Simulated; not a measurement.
# NiO: electron bands by spin

NiO, cubic, space group Fm3̄m (No. 225), with a = 4.172 Å. A PBE+U calculation by the program (a plane-wave cutoff of 420 eV and 17 × 17 × 17 k-points). The cell of 2 atoms carries a moment of 2.00 μB. Zero is the Fermi level, the same for both spins.

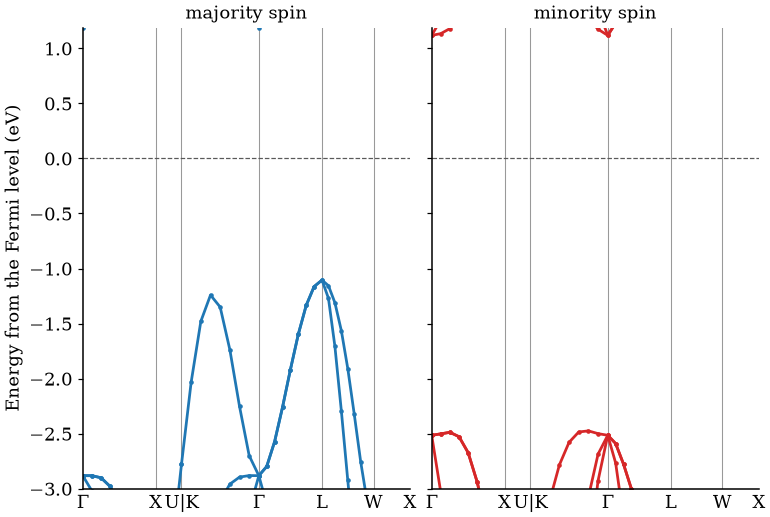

The majority spin has a gap of 2.29 eV at the Fermi level on these lines, from −1.10 to 1.19 eV. The minority spin has a gap of 3.59 eV at the Fermi level on these lines, from −2.48 to 1.12 eV. The bands are those of this one magnetic state; whether another order of the moments lies lower isn't tested here.

Run times and hardware (PBE+U, spin-polarised, NiO, 2 atoms, k-mesh 17×17×17, cutoff 420 eV), all on 4 threads of AMD EPYC 9R14 (Zen 4), shared host:

| run | dense mesh | wall time |
| --- | --- | --- |
| SCF | – | 5.8 s |
| SCF, dense-mesh levels and bands, from a saved state | 22×22×22 | 7.3 s |
